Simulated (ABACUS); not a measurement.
**Band-structure run, with input and output: FeAs2 (part 1 of 2)**

System: FeAs2 (Pnnm, 6 atoms in the cell).
Method: Kohn-Sham DFT of a periodic cell, PBEsol, PseudoDojo NC SR 0.4.1 PBE standard, spin-polarised (ABACUS 3.10.1).

The structure derives from an entry of the Crystallography Open Database. It belongs to a series of runs on one base structure; here: bands on the converged density.

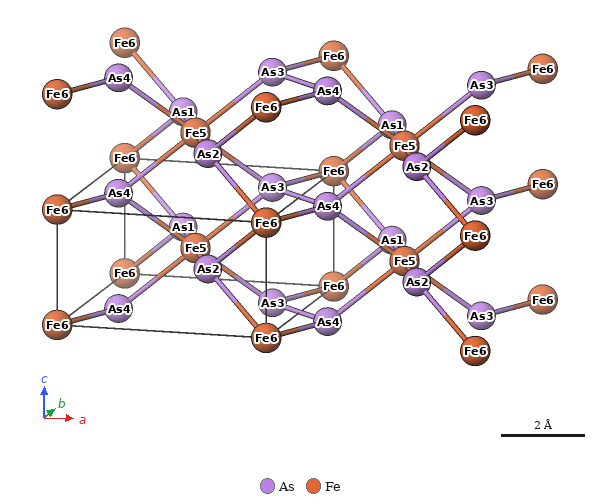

*The structure (ball-and-stick view of the cell of the calculation, repeated 2 × 1 × 2, seen slightly off an axis; atoms are numbered from 1 in the order of the input). An atom can appear more than once, as a periodic image.*

## Input file
```
INPUT_PARAMETERS
suffix              FeAs2
calculation         nscf
basis_type          pw
pseudo_dir          ./
symmetry            -1
dft_functional      pbesol
ecutwfc             90.0
pseudo_rcut         7
nspin               2
nbands              65
ks_solver           dav
smearing_method     fd
smearing_sigma      0.00367493
scf_thr             1e-08
scf_nmax            100
mixing_type         broyden
mixing_beta         0.4
init_chg            file
pw_diag_thr         1e-07
out_band            1
kpar                4
```

## File STRU
```
ATOMIC_SPECIES
As 74.9216 As.upf
Fe 55.8450 Fe.upf

LATTICE_CONSTANT
1.8897261246

LATTICE_VECTORS
5.3012000000 0.0000000000 0.0000000000
0.0000000000 5.9858000000 0.0000000000
0.0000000000 0.0000000000 2.8822000000

ATOMIC_POSITIONS
Direct

As
0.0
4
0.3237000000 0.8624000000 0.5000000000 1 1 1 mag 0
0.6763000000 0.1376000000 0.5000000000 1 1 1 mag 0
0.8237000000 0.6376000000 0.0000000000 1 1 1 mag 0
0.1763000000 0.3624000000 0.0000000000 1 1 1 mag 0

Fe
0.0
2
0.5000000000 0.5000000000 0.5000000000 1 1 1 mag 3
0.0000000000 0.0000000000 0.0000000000 1 1 1 mag 3
```

## File KPT
```
K_POINTS
16
Line
0.00000000 0.00000000 0.00000000 6 // G
0.00000000 0.00000000 0.50000000 6 // X
0.50000000 0.00000000 0.50000000 6 // S
0.50000000 0.00000000 0.00000000 6 // Y
0.00000000 0.00000000 0.00000000 6 // G
0.00000000 0.50000000 0.00000000 6 // Z
0.00000000 0.50000000 0.50000000 6 // U
0.50000000 0.50000000 0.50000000 6 // R
0.50000000 0.50000000 0.00000000 6 // T
0.00000000 0.50000000 0.00000000 1 // Z
0.50000000 0.00000000 0.00000000 6 // Y
0.50000000 0.50000000 0.00000000 1 // T
0.00000000 0.50000000 0.50000000 6 // U
0.00000000 0.00000000 0.50000000 1 // X
0.50000000 0.00000000 0.50000000 6 // S
0.50000000 0.50000000 0.50000000 1 // R
```

Launched with:
```bash
OMP_NUM_THREADS=1 mpirun -np 4 abacus > log
```

## Log
```
ABACUS v3.10.1

               Atomic-orbital Based Ab-initio Computation at UStc

 ------------------------------------------------------------------------------------

 READING GENERAL INFORMATION
                           global_out_dir = OUT.FeAs2/
                           global_in_card = INPUT
                               pseudo_dir = ./
                              orbital_dir =
                                    DSIZE = 4
                                    GSIZE = 1

 READING UNITCELL INFORMATION
                                    ntype = 2
                  lattice constant (Bohr) = 1.88973
              lattice constant (Angstrom) = 1

 READING ATOM TYPE 1
                               atom label = As
                      L=0, number of zeta = 1
                      L=1, number of zeta = 1
                      L=2, number of zeta = 1
             number of atom for this type = 4
               magnetization of element 1 = 0

 READING ATOM TYPE 2
                               atom label = Fe
                      L=0, number of zeta = 1
                      L=1, number of zeta = 1
                      L=2, number of zeta = 1
             number of atom for this type = 2
               magnetization of element 2 = 3

                        TOTAL ATOM NUMBER = 6
DIRECT COORDINATES
    atom                   x                   y                   z     mag                  vx                  vy                  vz
taud_As1            0.3237000000        0.8624000000        0.5000000000  0.0000        0.0000000000        0.0000000000        0.0000000000
taud_As2            0.6763000000        0.1376000000        0.5000000000  0.0000        0.0000000000        0.0000000000        0.0000000000
taud_As3            0.8237000000        0.6376000000        0.0000000000  0.0000        0.0000000000        0.0000000000        0.0000000000
taud_As4            0.1763000000        0.3624000000        0.0000000000  0.0000        0.0000000000        0.0000000000        0.0000000000
taud_Fe1            0.5000000000        0.5000000000        0.5000000000  3.0000        0.0000000000        0.0000000000        0.0000000000
taud_Fe2            0.0000000000        0.0000000000        0.0000000000  3.0000        0.0000000000        0.0000000000        0.0000000000

                          Volume (Bohr^3) = 617.187
                             Volume (A^3) = 91.4576

 Lattice vectors: (Cartesian coordinate: in unit of a_0)
              +5.3012                  +0                  +0
                   +0             +5.9858                  +0
                   +0                  +0             +2.8822
 Reciprocal vectors: (Cartesian coordinate: in unit of 2 pi/a_0)
            +0.188637                  -0                  +0
                   -0           +0.167062                  -0
                   +0                  -0           +0.346957
 The esolver type has been set to : ksdft_pw

                PAO radial cut off (Bohr) = 7

 Read in pseudopotential file is As.upf
                     pseudopotential type = NC
          exchange-correlation functional = PBE
                 nonlocal core correction = 1
                        valence electrons = 15
                                     lmax = 2
                           number of zeta = 3
                     number of projectors = 6
                           L of projector = 0
                           L of projector = 0
                           L of projector = 1
                           L of projector = 1
                           L of projector = 2
                           L of projector = 2
 XC functional updated to : pbesol
          exchange-correlation functional = PBESOL
                PAO radial cut off (Bohr) = 7

 Read in pseudopotential file is Fe.upf
                     pseudopotential type = NC
          exchange-correlation functional = PBE
                 nonlocal core correction = 1
                        valence electrons = 16
                                     lmax = 2
                           number of zeta = 4
                     number of projectors = 6
                           L of projector = 0
                           L of projector = 0
                           L of projector = 1
                           L of projector = 1
                           L of projector = 2
                           L of projector = 2
 XC functional updated to : pbesol
          exchange-correlation functional = PBESOL
     initial pseudo atomic orbital number = 56
 The readin total magnetization is 6

 SETUP THE ELECTRONS NUMBER
            electron number of element As = 15
      total electron number of element As = 60
            electron number of element Fe = 16
      total electron number of element Fe = 32
            AUTOSET number of electrons:  = 92
                           occupied bands = 46
                                   NBANDS = 65
                                   NLOCAL = 54

%%%%%%%%%%%%%%%%%%%%%%%%%%%%%%%%%%%%%%%%%%%%%%%%%%%%%%%%%%%%%%%%%%%%%%%%%%%%%%%%%%%%%%%%%%%%%%%%%%%%%%%%%%
 Warning: the number of valence electrons in pseudopotential > 5 for As: [Ar] 3d10 4s2 4p3
 Warning: the number of valence electrons in pseudopotential > 8 for Fe: [Ar] 3d6 4s2
 Pseudopotentials with additional electrons can yield (more) accurate outcomes, but may be less efficient.
 If you're confident that your chosen pseudopotential is appropriate, you can safely ignore this warning.
%%%%%%%%%%%%%%%%%%%%%%%%%%%%%%%%%%%%%%%%%%%%%%%%%%%%%%%%%%%%%%%%%%%%%%%%%%%%%%%%%%%%%%%%%%%%%%%%%%%%%%%%%%

 SETUP THE PLANE WAVE BASIS
 energy cutoff for charge/potential (unit:Ry) = 360
            fft grid for charge/potential = [ 64, 72, 36 ]
                        fft grid division = [ 1, 1, 1 ]
        big fft grid for charge/potential = [ 64, 72, 36 ]
                                     nbxx = 165888
                                     nrxx = 165888

 SETUP PLANE WAVES FOR CHARGE/POTENTIAL
                    number of plane waves = 71261
                         number of sticks = 3245

 PARALLEL PW FOR CHARGE/POTENTIAL
     PROC   COLUMNS(POT)             PW
        1           3245          71261
 --------------- sum -------------------
        1           3245          71261
                            number of |g| = 9751
                                  max |g| = 32.5621
                                  min |g| = 0

----------- Double Check Mixing Parameters Begin ------------
mixing_type: broyden
mixing_beta: 0.4
mixing_gg0: 1
mixing_gg0_min: 0.1
mixing_beta_mag: 1.6
mixing_gg0_mag: 0
mixing_ndim: 8
----------- Double Check Mixing Parameters End ------------

 SETUP K-POINTS
                                    nspin = 2
                                   nkstot = 76
K-POINTS DIRECT COORDINATES
 KPOINTS    DIRECT_X    DIRECT_Y    DIRECT_Z  WEIGHT
       1  0.00000000  0.00000000  0.00000000  1.0000
       2  0.00000000  0.00000000  0.08333333  1.0000
       3  0.00000000  0.00000000  0.16666667  1.0000
       4  0.00000000  0.00000000  0.25000000  1.0000
       5  0.00000000  0.00000000  0.33333333  1.0000
       6  0.00000000  0.00000000  0.41666667  1.0000
       7  0.00000000  0.00000000  0.50000000  1.0000
       8  0.08333333  0.00000000  0.50000000  1.0000
       9  0.16666667  0.00000000  0.50000000  1.0000
      10  0.25000000  0.00000000  0.50000000  1.0000
      11  0.33333333  0.00000000  0.50000000  1.0000
      12  0.41666667  0.00000000  0.50000000  1.0000
      13  0.50000000  0.00000000  0.50000000  1.0000
      14  0.50000000  0.00000000  0.41666667  1.0000
      15  0.50000000  0.00000000  0.33333333  1.0000
      16  0.50000000  0.00000000  0.25000000  1.0000
      17  0.50000000  0.00000000  0.16666667  1.0000
      18  0.50000000  0.00000000  0.08333333  1.0000
      19  0.50000000  0.00000000  0.00000000  1.0000
      20  0.41666667  0.00000000  0.00000000  1.0000
      21  0.33333333  0.00000000  0.00000000  1.0000
      22  0.25000000  0.00000000  0.00000000  1.0000
      23  0.16666667  0.00000000  0.00000000  1.0000
      24  0.08333333  0.00000000  0.00000000  1.0000
      25  0.00000000  0.00000000  0.00000000  1.0000
      26  0.00000000  0.08333333  0.00000000  1.0000
      27  0.00000000  0.16666667  0.00000000  1.0000
      28  0.00000000  0.25000000  0.00000000  1.0000
      29  0.00000000  0.33333333  0.00000000  1.0000
      30  0.00000000  0.41666667  0.00000000  1.0000
[... 46 further k points ...]

           k-point number in this process = 19
       minimum distributed K point number = 19
                             nks(nspin=2) = 38
                          nkstot(nspin=2) = 152

[... K-POINTS CARTESIAN COORDINATES: 38 rows ...]

[... K-POINTS DIRECT COORDINATES: 38 rows ...]

 SETUP PLANE WAVES FOR WAVE FUNCTIONS
     energy cutoff for wavefunc (unit:Ry) = 90
              fft grid for wave functions = [ 64, 72, 36 ]
                    number of plane waves = 10869
                         number of sticks = 929

 PARALLEL PW FOR WAVE FUNCTIONS
     PROC   COLUMNS(POT)             PW
        1            929          10869
 --------------- sum -------------------
        1            929          10869

 SETUP NONLOCAL PSEUDOPOTENTIALS IN PLANE WAVE BASIS
 As non-local projectors:
 projector 1 L=0
 projector 2 L=0
 projector 3 L=1
 projector 4 L=1
 projector 5 L=2
 projector 6 L=2
 Fe non-local projectors:
 projector 1 L=0
 projector 2 L=0
 projector 3 L=1
 projector 4 L=1
 projector 5 L=2
 projector 6 L=2
      TOTAL NUMBER OF NONLOCAL PROJECTORS = 108

 Init Non-Local PseudoPotential table :
 Init Non-Local-Pseudopotential done.

                                     npwx = 8932

 Make real space PAO into reciprocal space.
       max mesh points in Pseudopotential = 701
     dq(describe PAO in reciprocal space) = 0.01
                                    max q = 1143

 number of pseudo atomic orbitals for As is 3
WARNING: norm of atomic wavefunction # 2 of atomic type As is 0.999979, renormalized
WARNING: norm of atomic wavefunction # 3 of atomic type As is 0.998412, renormalized

 number of pseudo atomic orbitals for Fe is 4
WARNING: norm of atomic wavefunction # 3 of atomic type Fe is 0.999976, renormalized
WARNING: norm of atomic wavefunction # 4 of atomic type Fe is 0.996498, renormalized

 -------------------------------------------
 NONSELF-CONSISTENT
 -------------------------------------------
                                 init_chg = file
 try to read charge from file
 Read in the charge density: OUT.FeAs2//FeAs2-CHARGE-DENSITY.restart

 PW ALGORITHM --------------- ION=   1  ELEC=   1--------------------------------

 k(1/152) Iter steps (avg)=11 threshold=1e-07

 k(2/152) Iter steps (avg)=13 threshold=1e-07
 k(3/152) Iter steps (avg)=12 threshold=1e-07
 k(4/152) Iter steps (avg)=12 threshold=1e-07

 k(5/152) Iter steps (avg)=16 threshold=1e-07

 k(6/152) Iter steps (avg)=12 threshold=1e-07
 k(7/152) Iter steps (avg)=10 threshold=1e-07

 k(8/152) Iter steps (avg)=9 threshold=1e-07
 k(9/152) Iter steps (avg)=10 threshold=1e-07
 k(10/152) Iter steps (avg)=10 threshold=1e-07
 k(11/152) Iter steps (avg)=10 threshold=1e-07
 k(12/152) Iter steps (avg)=12 threshold=1e-07

 k(13/152) Iter steps (avg)=11 threshold=1e-07
 k(14/152) Iter steps (avg)=10 threshold=1e-07
 k(15/152) Iter steps (avg)=10 threshold=1e-07
 k(16/152) Iter steps (avg)=10 threshold=1e-07
 k(17/152) Iter steps (avg)=10 threshold=1e-07
 k(18/152) Iter steps (avg)=14 threshold=1e-07
 k(19/152) Iter steps (avg)=13 threshold=1e-07
 k(20/152) Iter steps (avg)=11 threshold=1e-07
 k(21/152) Iter steps (avg)=13 threshold=1e-07
 k(22/152) Iter steps (avg)=12 threshold=1e-07
 k(23/152) Iter steps (avg)=12 threshold=1e-07
 k(24/152) Iter steps (avg)=16 threshold=1e-07
 k(25/152) Iter steps (avg)=12 threshold=1e-07
 k(26/152) Iter steps (avg)=11 threshold=1e-07
 k(27/152) Iter steps (avg)=9 threshold=1e-07
 k(28/152) Iter steps (avg)=10 threshold=1e-07
 k(29/152) Iter steps (avg)=10 threshold=1e-07
 k(30/152) Iter steps (avg)=10 threshold=1e-07
 k(31/152) Iter steps (avg)=12 threshold=1e-07
 k(32/152) Iter steps (avg)=11 threshold=1e-07
 k(33/152) Iter steps (avg)=10 threshold=1e-07
 k(34/152) Iter steps (avg)=9 threshold=1e-07
 k(35/152) Iter steps (avg)=10 threshold=1e-07
 k(36/152) Iter steps (avg)=10 threshold=1e-07
 k(37/152) Iter steps (avg)=15 threshold=1e-07
 k(38/152) Iter steps (avg)=13 threshold=1e-07
[... levels at 38 k points of this process ...]

          total magnetism (Bohr mag/cell) = -0.000343816
       absolute magnetism (Bohr mag/cell) = 0.000908223
                        nelec for spin up = 45.9998
                      nelec for spin down = 46.0002

 Density error is 0.00000000000
                          Error Threshold = 1.00000000000e-07
----------------------------------------------------------
     Energy           Rydberg                 eV
----------------------------------------------------------
 E_KohnSham     -1347.5040571712     -18333.7332556467
 E_KS(sigma->0) -1347.5038992292     -18333.7311067347
 E_Harris       -1347.5040571712     -18333.7332556467
 E_band         -87.0335234927       -1184.1518365172
 E_one_elec     -600.3254772895      -8167.8471457062
 E_Hartree      356.1292914625       4845.3875885927
 E_xc           -258.6701941775      -3519.3885435803
 E_Ewald        -844.6373612827      -11491.8808571290
 E_entropy(-TS) -0.0003158841        -0.0042978239
 E_descf        0.0000000000         0.0000000000
 E_exx          0.0000000000         0.0000000000
 E_Fermi        1.0955622031         14.9058884760
----------------------------------------------------------

 charge density convergence is achieved
 final etot is -18333.733256 eV
 EFERMI = 14.905888476 eV
```

Run time: a run of the ABACUS calculation behind this (6 atoms in its input, one SCF iteration) needed 2.9 min (wall time) on 4 MPI ranks of Intel Xeon Platinum 8259CL (Skylake/Cascade Lake). The host was shared, so the time is rough.
